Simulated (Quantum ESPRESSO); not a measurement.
# Monolayer TlF: surface electronic structure, part 4 of 11

Wanted: the bands by layer, the work function or ionisation potential, and valence spectra of monolayer TlF.

Quantum ESPRESSO 7.5; DFT, PBE, plane waves, ultrasoft GBRV pseudopotentials, scalar-relativistic (the session's first sound run).

So far, gap on the k-mesh (eV): step 2 (the crystal that the slab is cut from) 1.94; step 3 (relaxing the atoms) 2.71.

## Step 6: Projected DOS and spectra

projwfc.x splits the states by atom and shell, which the spectra need, since each shell has its own cross section.

Contents of projwfc.in:

```
&projwfc
  prefix = 'pes'
  outdir = './tmp'
  filpdos = 'pes'
  ngauss = 0
  degauss = 0.00882
  DeltaE = 0.05
  Emin = -32.3
  Emax = 9.7
/
```

On the command line:

```sh
$ OMP_NUM_THREADS=1 mpirun -n 8 projwfc.x -in projwfc.in > projwfc.out
```

Output:

```text
[banner, memory and clock lines left out]
Program PROJWFC v.7.5 starts

          URL

     ./tmp/pes.save/

     IMPORTANT: XC functional enforced from input :
     Exchange-correlation= PBE
                           (   1   4   3   4   0   0   0)
     Any further DFT definition will be discarded
     Please, verify this is what you really want

     Check: negative core charge=   -0.000005

     negative rho (up, down):  5.295E-02 0.000E+00

     Gaussian broadening (read from input): ngauss,degauss=   0    0.008820

     Calling projwave ....
     one sub-group per band group will be used

     linear algebra parallelized on   4 procs

  Problem Sizes
  natomwfc =           13
  nx       =            7
  nbnd     =           18
  nkstot   =           34
  npwx     =          804
  nkb      =           26

     Atomic states used for projection
     (read from pseudopotential files):

     state #   1: atom   1 (Tl ), wfc  1 (l=2 m= 1)
     state #   2: atom   1 (Tl ), wfc  1 (l=2 m= 2)
     state #   3: atom   1 (Tl ), wfc  1 (l=2 m= 3)
     state #   4: atom   1 (Tl ), wfc  1 (l=2 m= 4)
     state #   5: atom   1 (Tl ), wfc  1 (l=2 m= 5)
     state #   6: atom   1 (Tl ), wfc  2 (l=0 m= 1)
     state #   7: atom   1 (Tl ), wfc  3 (l=1 m= 1)
     state #   8: atom   1 (Tl ), wfc  3 (l=1 m= 2)
     state #   9: atom   1 (Tl ), wfc  3 (l=1 m= 3)
     state #  10: atom   2 (F  ), wfc  1 (l=0 m= 1)
     state #  11: atom   2 (F  ), wfc  2 (l=1 m= 1)
     state #  12: atom   2 (F  ), wfc  2 (l=1 m= 2)
     state #  13: atom   2 (F  ), wfc  2 (l=1 m= 3)

 k =   0.0000000000  0.0000000000  0.0000000000
==== e(   1) =   -23.48826 eV ====
     psi = 0.960*[#  10]+0.035*[#   6]+0.004*[#   1]
    |psi|^2 = 0.999
==== e(   2) =   -12.40557 eV ====
     psi = 0.978*[#   1]+0.018*[#   5]+0.003*[#  10]
    |psi|^2 = 1.000
==== e(   3) =   -12.38436 eV ====
     psi = 0.996*[#   4]+0.003*[#   5]
    |psi|^2 = 1.000
==== e(   4) =   -12.32592 eV ====
     psi = 0.529*[#   2]+0.471*[#   3]
    |psi|^2 = 1.000
==== e(   5) =   -12.28886 eV ====
     psi = 0.529*[#   3]+0.471*[#   2]
    |psi|^2 = 1.000
==== e(   6) =   -12.08662 eV ====
     psi = 0.977*[#   5]+0.018*[#   1]+0.003*[#   4]
    |psi|^2 = 1.000
==== e(   7) =    -6.81045 eV ====
     psi = 0.961*[#   6]+0.035*[#  10]
    |psi|^2 = 0.997
==== e(   8) =    -5.38337 eV ====
     psi = 0.490*[#  13]+0.435*[#  12]+0.038*[#   9]+0.034*[#   8]
    |psi|^2 = 0.998
==== e(   9) =    -5.13569 eV ====
     psi = 0.504*[#  12]+0.448*[#  13]+0.024*[#   8]+0.021*[#   9]
    |psi|^2 = 0.996
==== e(  10) =    -5.11131 eV ====
     psi = 0.877*[#  11]+0.118*[#   7]
    |psi|^2 = 0.995
==== e(  11) =    -0.02618 eV ====
     psi = 0.870*[#   7]+0.114*[#  11]
    |psi|^2 = 0.984
==== e(  12) =     1.50874 eV ====

    |psi|^2 = 0.000
==== e(  13) =     2.68057 eV ====
     psi = 0.007*[#   7]+0.004*[#  11]
    |psi|^2 = 0.011
==== e(  14) =     2.73544 eV ====

    |psi|^2 = 0.000
==== e(  15) =     5.57108 eV ====
     psi = 0.001*[#   7]
    |psi|^2 = 0.002
==== e(  16) =     5.87976 eV ====

    |psi|^2 = 0.000
[...]
psi = 0.492*[#   8]+0.437*[#   9]+0.023*[#  12]+0.020*[#  13]
[...]
psi = 0.471*[#   9]+0.419*[#   8]+0.036*[#  13]+0.032*[#  12]
[...]
k =   0.0000000000  0.1252178789  0.0000000000
[...]
psi = 0.948*[#  10]+0.024*[#   6]+0.024*[#   9]+0.003*[#   1]
[...]
psi = 0.888*[#   1]+0.097*[#   4]+0.011*[#   5]+0.003*[#  10]+0.001*[#  13]

[...]
psi = 0.898*[#   4]+0.092*[#   1]+0.009*[#   5]
[...]
psi = 0.664*[#   3]+0.336*[#   2]
[...]
psi = 0.664*[#   2]+0.336*[#   3]
[...]
psi = 0.976*[#   5]+0.016*[#   1]+0.004*[#  12]+0.003*[#   4]
[...]
psi = 0.799*[#   6]+0.156*[#  13]+0.027*[#  10]+0.013*[#   9]+0.003*[#  12]

[...]
psi = 0.889*[#  12]+0.049*[#   8]+0.030*[#  13]+0.014*[#   6]+0.010*[#   9]
          +0.004*[#   5]+0.001*[#  10]
[...]
psi = 0.890*[#  11]+0.105*[#   7]
[...]
psi = 0.751*[#  13]+0.099*[#   6]+0.082*[#   9]+0.051*[#  12]+0.008*[#  10]

[...]
psi = 0.884*[#   7]+0.101*[#  11]
[...]
psi = 0.024*[#   9]+0.002*[#   6]+0.001*[#  13]
[...]
psi = 0.006*[#   7]+0.003*[#  11]
[...]
psi = 0.071*[#   9]+0.004*[#   6]+0.003*[#  13]
[...]
psi = 0.685*[#   9]+0.049*[#   6]+0.045*[#   8]+0.043*[#  13]+0.009*[#  10]

[...]
psi = 0.002*[#   7]
[...]
psi = 0.232*[#   8]+0.012*[#  12]+0.002*[#   9]
[...]
psi = 0.644*[#   8]+0.035*[#  12]+0.029*[#   9]+0.005*[#  13]+0.003*[#   6]

[...]
k =   0.0000000000  0.2504357578  0.0000000000
[...]
psi = 0.930*[#  10]+0.057*[#   9]+0.010*[#   6]+0.002*[#   1]
[...]
psi = 0.820*[#   1]+0.168*[#   4]+0.005*[#  13]+0.005*[#   5]+0.001*[#  10]

[...]
psi = 0.890*[#   3]+0.108*[#   2]+0.001*[#  11]
[...]
psi = 0.892*[#   2]+0.108*[#   3]
[...]
psi = 0.826*[#   4]+0.166*[#   1]+0.005*[#   5]+0.002*[#   6]
[...]
psi = 0.978*[#   5]+0.012*[#  12]+0.008*[#   1]+0.001*[#   4]
[...]
psi = 0.666*[#   6]+0.291*[#  13]+0.020*[#   9]+0.015*[#  10]+0.003*[#   4]
          +0.003*[#  12]
[...]
psi = 0.950*[#  12]+0.030*[#   8]+0.011*[#   5]+0.004*[#  13]
[...]
psi = 0.925*[#  11]+0.068*[#   7]+0.002*[#   3]
[...]
psi = 0.640*[#  13]+0.206*[#   6]+0.125*[#   9]+0.017*[#  10]+0.003*[#   1]

[...]
psi = 0.925*[#   7]+0.066*[#  11]
[...]
psi = 0.167*[#   9]+0.024*[#   6]+0.011*[#  13]+0.006*[#  10]
[...]
psi = 0.550*[#   9]+0.081*[#   6]+0.037*[#  13]+0.023*[#  10]+0.008*[#   8]

[...]
psi = 0.003*[#   7]
[...]
psi = 0.039*[#   9]+0.007*[#   6]+0.005*[#   8]+0.004*[#  13]+0.002*[#  10]

[...]
psi = 0.002*[#   7]
[...]
psi = 0.927*[#   8]+0.029*[#  12]+0.007*[#   9]+0.002*[#  13]+0.001*[#   6]
          +0.001*[#  10]
[...]
psi = 0.005*[#   8]+0.003*[#   9]
[...]
k =   0.0000000000  0.3756536367  0.0000000000
[...]
+0.002*[#   5]
[...]
+0.001*[#  12]
[...]
+0.001*[#   6]
[...]
+0.016*[#  12]+0.002*[#   4]+0.002*[#   5]
[...]
+0.006*[#   5]+0.002*[#  10]
[...]
+0.006*[#   8]+0.002*[#   5]+0.002*[#   1]
[...]
+0.004*[#  12]
[...]
k =   0.1250000000 -0.1178344066  0.0000000000
[...]
+0.001*[#  10]+0.001*[#   6]
[...]
+0.020*[#   9]+0.003*[#   5]
[...]
+0.008*[#  10]+0.003*[#   5]+0.001*[#   1]
[...]
k =   0.2500000000  0.0147669447  0.0000000000
[...]
+0.003*[#   1]+0.001*[#   9]
[...]
k =   0.2500000000  0.1399848236  0.0000000000
[...]
+0.014*[#  10]+0.004*[#   5]+0.002*[#   4]
[...]
+0.004*[#   6]+0.002*[#   4]
[...]
+0.012*[#  10]+0.007*[#   5]+0.003*[#   1]
[...]
k =   0.2500000000  0.2652027025  0.0000000000
[...]
+0.011*[#  10]+0.008*[#   5]
[...]
+0.009*[#   5]+0.005*[#  10]+0.004*[#   1]
[...]
+0.006*[#   5]+0.004*[#  10]+0.002*[#   4]
[...]
+0.004*[#   5]+0.003*[#   4]+0.002*[#  10]
[...]
+0.007*[#  10]+0.003*[#   4]+0.002*[#   5]
[...]
+0.007*[#   5]+0.004*[#  10]
[...]
+0.002*[#   8]+0.002*[#  10]+0.002*[#   5]
[...]
+0.005*[#  10]+0.004*[#   5]+0.003*[#   1]
[...]
+0.009*[#  13]+0.002*[#   5]+0.002*[#   4]
[...]
+0.006*[#   5]+0.002*[#  10]+0.001*[#   4]
[...]
+0.004*[#   9]+0.003*[#   5]+0.002*[#   1]
[...]
+0.007*[#   4]+0.004*[#  10]+0.003*[#   5]+0.001*[#   1]
[...]
+0.005*[#   6]+0.002*[#  10]+0.001*[#   4]
[...]
+0.005*[#   5]+0.004*[#  10]+0.003*[#   4]
[...]
+0.004*[#   6]+0.003*[#   4]+0.002*[#  10]
[...]
+0.005*[#   5]+0.003*[#  10]
[...]
+0.004*[#   1]+0.003*[#   5]
[...]
+0.003*[#  10]+0.001*[#   6]
[...]
k =   0.3750000000 -0.3535032197  0.0000000000
[...]
+0.007*[#  10]+0.003*[#   5]
[...]
+0.003*[#   1]+0.001*[#   5]
[...]
k =   0.3750000000 -0.2282853408  0.0000000000
[...]
+0.007*[#  10]+0.003*[#   4]+0.002*[#   5]
[...]
+0.006*[#   5]+0.004*[#  10]+0.001*[#   4]
[...]
+0.003*[#   9]+0.002*[#   5]+0.002*[#  10]
[...]
k =   0.3750000000 -0.1030674619  0.0000000000
[...]
+0.007*[#   6]+0.004*[#  10]
[...]
k =  -0.5000000000 -0.0295338894  0.0000000000
[...]
psi = 0.949*[#  13]+0.023*[#  12]+0.022*[#   5]
[...]
k =  -0.5000000000  0.0956839895  0.0000000000
[...]
psi = 0.968*[#   2]+0.029*[#   3]+0.003*[#  11]
[...]
+0.001*[#   1]
[...]
+0.001*[#   8]
[...]
psi = 0.867*[#   8]+0.068*[#  10]+0.043*[#  13]
[...]
psi = 0.996*[#   7]
[...]
psi = 0.004*[#  11]
[...]
psi = 0.063*[#   9]+0.001*[#   6]+0.001*[#  12]
[...]
k =  -0.5000000000  0.2209018684  0.0000000000
[...]
psi = 0.943*[#  10]+0.049*[#   8]+0.006*[#   5]
[...]
psi = 0.941*[#   1]+0.045*[#   4]+0.009*[#   5]+0.004*[#  12]
[...]
psi = 0.904*[#   2]+0.094*[#   3]+0.001*[#  11]
[...]
psi = 0.971*[#   5]+0.013*[#  13]+0.009*[#   1]+0.005*[#  10]
[...]
+0.001*[#   5]
[...]
+0.001*[#   9]
[...]
+0.001*[#   8]
[...]
psi = 0.992*[#   7]
[...]
psi = 0.818*[#   8]+0.115*[#  13]+0.041*[#  10]+0.005*[#   9]+0.002*[#   6]
          +0.002*[#  12]+0.001*[#   5]
[...]
psi = 0.841*[#   9]+0.083*[#  12]+0.024*[#   6]+0.004*[#   8]+0.002*[#  10]
          +0.001*[#  13]
[...]
psi = 0.003*[#  11]
[...]
k =  -0.5000000000  0.3461197473  0.0000000000
[...]
psi = 0.971*[#  10]+0.017*[#   8]+0.010*[#   5]
[...]
psi = 0.982*[#   1]+0.012*[#   5]+0.003*[#   4]+0.002*[#   6]+0.001*[#  12]

[...]
psi = 0.973*[#   5]+0.012*[#   1]+0.010*[#  10]+0.004*[#  13]
[...]
psi = 0.482*[#  12]+0.351*[#   6]+0.145*[#   9]+0.018*[#  13]+0.001*[#   4]

[...]
psi = 0.795*[#  13]+0.172*[#   8]+0.017*[#  12]+0.003*[#   5]+0.003*[#  10]
          +0.002*[#   9]+0.001*[#   6]
[...]
psi = 0.633*[#   6]+0.328*[#  12]+0.029*[#   9]+0.003*[#   1]+0.002*[#  13]

[...]
psi = 0.988*[#   7]+0.001*[#  11]
[...]
psi = 0.703*[#   8]+0.147*[#  13]+0.096*[#   9]+0.028*[#  12]+0.011*[#  10]
          +0.003*[#   6]
[...]
psi = 0.716*[#   9]+0.135*[#  12]+0.096*[#   8]+0.025*[#  13]+0.008*[#   6]
          +0.003*[#  10]
[...]
psi = 0.002*[#  11]
[...]
psi = 0.001*[#  13]
[...]
psi = 0.003*[#   7]
[...]
k =  -0.5000000000 -0.5304054050  0.0000000000
[...]
psi = 0.986*[#  10]+0.012*[#   5]
[...]
psi = 0.529*[#   2]+0.470*[#   3]
[...]
psi = 0.529*[#   3]+0.470*[#   2]
[...]
psi = 0.984*[#   1]+0.013*[#   5]+0.002*[#   6]
[...]
psi = 0.971*[#   5]+0.013*[#   1]+0.012*[#  10]+0.003*[#   4]
[...]
psi = 0.997*[#   4]+0.003*[#   5]
[...]
psi = 0.425*[#  13]+0.378*[#  12]+0.103*[#   9]+0.091*[#   8]
[...]
psi = 0.419*[#  12]+0.372*[#  13]+0.109*[#   8]+0.097*[#   9]
[...]
psi = 0.996*[#   6]+0.003*[#   1]
[...]
psi = 0.991*[#  11]+0.001*[#   7]
[...]
==== e(  11) =     2.24951 eV ====
     psi = 0.989*[#   7]+0.001*[#  11]
    |psi|^2 = 0.990
==== e(  12) =     2.33821 eV ====
     psi = 0.417*[#   8]+0.371*[#   9]+0.107*[#  12]+0.095*[#  13]
    |psi|^2 = 0.990
==== e(  13) =     3.00596 eV ====
     psi = 0.421*[#   9]+0.374*[#   8]+0.099*[#  13]+0.088*[#  12]
    |psi|^2 = 0.983
==== e(  14) =     5.69747 eV ====

    |psi|^2 = 0.000
==== e(  15) =     6.25944 eV ====

    |psi|^2 = 0.000
==== e(  16) =     6.28671 eV ====

    |psi|^2 = 0.000
==== e(  17) =     6.56170 eV ====

    |psi|^2 = 0.001
==== e(  18) =     6.86821 eV ====
     psi = 0.002*[#  11]
    |psi|^2 = 0.002

Lowdin Charges:

     Atom #   1: total charge =  12.4229, s =  1.8611,
     Atom #   1: total charge =  12.4229, p =  0.5650, pz=  0.0689, px=  0.2474, py=  0.2488,
     Atom #   1: total charge =  12.4229, d =  9.9968, dz2=  1.9995, dxz=  1.9998, dyz=  1.9998, dx2-y2=  1.9988, dxy=  1.9989,
     Atom #   2: total charge =   7.5391, s =  1.9175,
     Atom #   2: total charge =   7.5391, p =  5.6216, pz=  1.9173, px=  1.8525, py=  1.8518,
     Atom #   2: total charge =   7.5391, d =  0.0000, dz2=  0.0000, dxz=  0.0000, dyz=  0.0000, dx2-y2=  0.0000, dxy=  0.0000,
     Spilling Parameter:   0.0019
```

The job ended after 1.1 s (8 MPI ranks of Arm Neoverse N1, shared host).

Numbers from this step:

- zero of energy: valence-band maximum
- gap from the DOS mesh: 2.707 eV
- share of occupied states in no projected shell: 0.0019 of the occupied states in the window

The DOS has structure finer than the step of the table below, so its rows give means over 2 eV, whole bins alone (the curve runs from -21.1 to 7.81 eV). Peaks (eV: height): total -20.7: 8.56, -9.6: 28.4, -2.1: 8.22, 7.1: 3.62; Tl 5d -9.6: 28.4; F 2p -2.1: 7.88; Tl 6s -4.7: 1.43, -1.7: 0.408, -0.9: 0.549, -0.6: 0.546; Tl 6p 3.1: 1.61, 3.5: 2.37, 3.9: 1.86, 7.7: 1.5.

Table of DOS by E, zero at the valence-band maximum; means over each step; values in states/eV/cell:

| E (eV) | total | Tl 5d | F 2p | Tl 6s | Tl 6p | F 2s |
| --- | --- | --- | --- | --- | --- | --- |
| -20 | 0.998 | 0.00405 | 4.7e-5 | 0.00550 | 0.0515 | 0.937 |
| -18 | 0 | 0 | 0 | 0 | 0 | 0 |
| -16 | 0 | 0 | 0 | 0 | 0 | 0 |
| -14 | 0 | 0 | 0 | 0 | 0 | 0 |
| -12 | 0 | 0 | 0 | 0 | 0 | 0 |
| -10 | 5.00 | 4.97 | 0.0201 | 0.00248 | 0.00218 | 0.00377 |
| -8 | 1.2e-4 | 1.2e-4 | 0 | 0 | 0 | 0 |
| -6 | 0.0324 | 4.0e-4 | 0.0118 | 0.0198 | 4.0e-4 | 6.2e-5 |
| -4 | 1.08 | 0.00612 | 0.414 | 0.562 | 0.0819 | 0.00936 |
| -2 | 2.35 | 0.0127 | 2.04 | 0.148 | 0.129 | 0.00488 |
| 0 | 0.541 | 0.00385 | 0.322 | 0.192 | 0.0172 | 0.00248 |
| 2 | 0.167 | 0 | 0.0148 | 0 | 0.149 | 3.7e-4 |
| 4 | 1.68 | 6.9e-4 | 0.0605 | 0.0254 | 1.30 | 0.0269 |
| 6 | 2.27 | 4.7e-4 | 0.0655 | 0.0286 | 0.573 | 0.00871 |

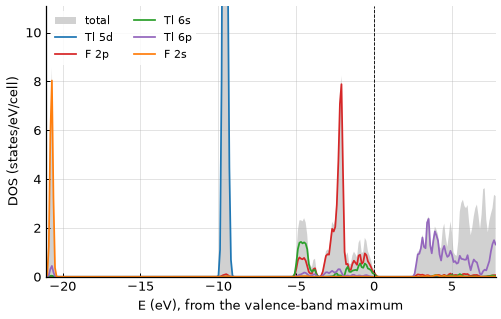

DOS against E. The peaks of deep states run off the scale.

This run's widths, added to any smearing of the DOS itself: Gaussian 0.6 eV, Lorentzian 0.2 eV plus 0.05 an eV of depth. Intensity against binding energy, zero at the valence-band maximum; values in % of the maximum within 13 eV:

| binding energy (eV) | 21.2 eV | 40.8 eV | 100 eV | 1486.7 eV | 9251.7 eV |
| --- | --- | --- | --- | --- | --- |
| 0.0 | 9.94 | 1.77 | 6.96 | 0.729 | 1.39 |
| 2.5 | 80.5 | 13.5 | 56.4 | 2.36 | 1.77 |
| 5.0 | 12.4 | 2.65 | 8.68 | 2.21 | 4.82 |
| 7.5 | 0.481 | 4.01 | 4.28 | 3.98 | 4.02 |
| 10.0 | - | 64.6 | 64.6 | 64.6 | 64.6 |
| 12.5 | - | 1.95 | 2.08 | 1.98 | 1.96 |
| 15.0 | - | 0.576 | 0.765 | 0.635 | 0.604 |
| 17.5 | - | 0.298 | 0.812 | 0.499 | 0.391 |
| 20.0 | - | 0.554 | 6.86 | 3.18 | 1.76 |

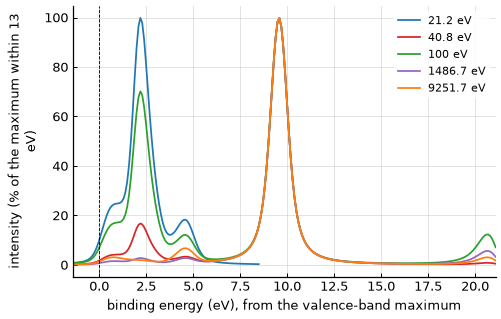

Intensity against binding energy.

Maxima picked by a test of local sharpness, so broad peaks and shoulders can be missing; peaks within 0.45 eV of a curve's cut are left out. Valence peaks, by row:

| photon energy (eV) | binding energy (eV) | height (% of the maximum within 13 eV) | main shell | its share (%) |
| --- | --- | --- | --- | --- |
| 21.2 | 4.565 | 18.34 | F 2p | 81.54 |
| 21.2 | 2.215 | 100 | F 2p | 98.13 |
| 40.8 | 9.565 | 100 | Tl 5d | 99.82 |
| 40.8 | 2.215 | 16.76 | F 2p | 96.16 |
| 100 | 9.565 | 100 | Tl 5d | 99.15 |
| 100 | 4.565 | 12.17 | F 2p | 86.96 |
| 100 | 2.215 | 70.24 | F 2p | 98.85 |
| 1487 | 9.565 | 100 | Tl 5d | 99.91 |
| 9252 | 9.565 | 100 | Tl 5d | 99.91 |
| 9252 | 4.565 | 6.768 | Tl 6s | 84.08 |

The intensity has structure finer than the step of the table below, so its rows give means over 2 eV, whole bins alone (the curve runs from -21.1 to 1.41 eV). Peaks (eV: height): F K -2.2: 98.9; F K, E along x -4.6: 19.2, -2.4: 59.1; F K, E along y -4.6: 19.8, -2.4: 57.7, -0.6: 26.9; F K, E along z -2.1: 194.

Shapes are the site's partial DOS without matrix elements, which overweights lines from ligand s bands. Table of intensity by emission energy less the core level's binding energy, zero at the valence-band maximum; means over each step; values in % of the unpolarised maximum:

```csv
emission energy less the core level's binding energy (eV),F K,"F K, E along x","F K, E along y","F K, E along z"
-20,0.0257,0.0269,0.0270,0.0232
-18,0.0325,0.0339,0.0340,0.0296
-16,0.0437,0.0459,0.0461,0.0390
-14,0.0629,0.0671,0.0675,0.0540
-12,0.107,0.119,0.120,0.0822
-10,0.517,0.659,0.673,0.219
-8,0.367,0.431,0.436,0.236
-6,1.83,2.46,2.51,0.531
-4,11.4,15.5,15.7,3.09
-2,46.5,37.5,36.8,65.1
0,8.89,12.1,12.5,2.08
```

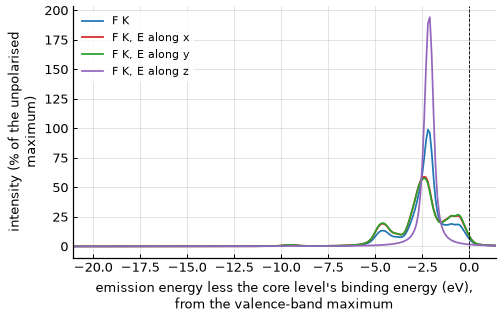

Intensity against emission energy less the core level's binding energy.

Window up to 7.8 eV. Shell moments, by row:

| element | shell | occupied states an atom | centre of occupied part (eV) | rms width of occupied part (eV) | centre up to the window's top (eV) | rms width up to the window's top (eV) |
| --- | --- | --- | --- | --- | --- | --- |
| Tl | 5d | 10 | -9.546 | 0.594 | -9.542 | 0.6424 |
| Tl | 6s | 1.861 | -3.352 | 2.229 | -2.758 | 3.104 |
| Tl | 6p | 0.565 | -6.121 | 7.001 | 3.71 | 4.324 |
| F | 2s | 1.918 | -20.36 | 2.417 | -19.4 | 5.357 |
| F | 2p | 5.622 | -2.357 | 1.203 | -1.959 | 2.072 |

Broadened DOS, unweighted empty DOS against E, zero at the valence-band maximum; read off at these points:

```csv
E (eV),"broadened DOS, unweighted empty DOS (states/eV/cell)"
1.50,5.9e-6
2.00,0.00557
2.50,0.263
3.00,1.18
3.50,1.69
4.00,1.66
4.50,1.67
5.00,1.55
5.50,2.14
5.86,2.65
6.00,2.57
6.50,2.49
7.00,2.72
7.06,2.72
```

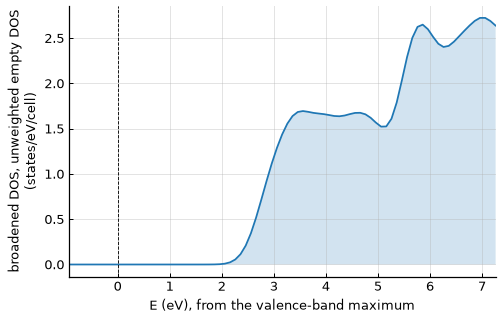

Broadened DOS, unweighted empty DOS against E.

Recipe: projected DOS times atomic cross section and asymmetry factor (linear light, 54.7° from the polarisation), occupied states only, a Lorentzian width of 0.2 eV growing by 0.05 eV per eV of binding energy, and a resolution of 0.6 eV. Each atom is damped by exp[−depth/(λ cos θ)], θ = 0° from the normal, λ from the universal curve. Curves are cut 10 eV under the photon energy, above any shell that the free atom's threshold puts out of reach, or at the lower edge of the window: 8.5 eV at 21.2 eV, 21.1 eV at 40.8 eV, 21.1 eV at 100 eV, 21.1 eV at 1486.7 eV and 21.1 eV at 9251.7 eV. Matrix elements of the solid and inelastic losses aren't modelled, nor non-dipole terms, which matter above 3 keV.

Share of each shell in the spectrum's area (%), by photon energy:

```csv
shell,21.2 eV,40.8 eV,100 eV,1486.7 eV,9251.7 eV
Tl 5d,0.0,83.1,50.6,90.6,88.8
Tl 6s,3.2,0.1,0.4,2.2,7.7
Tl 6p,2.3,0.1,0.1,0.3,0.8
F 2s,0.0,0.6,6.3,5.0,2.5
F 2p,94.5,16.2,42.6,2.0,0.2
```

[end of part 4 of 11]

[Logs are printed without paths, hosts, clocks, repeated set-up lines and the standing remarks that a program may print on its own settings, such as how far it seeks lower states.]

[Hosts, paths, dates, database ids (printed as entryN), source tags and the programs' standing remarks are cut or masked in the printed files.]

[Maps of the electrostatic potential energy from the unnamed code leave out the sawtooth potential of an applied field or a dipole correction, so their vacuum need not be flat; work functions include it.]
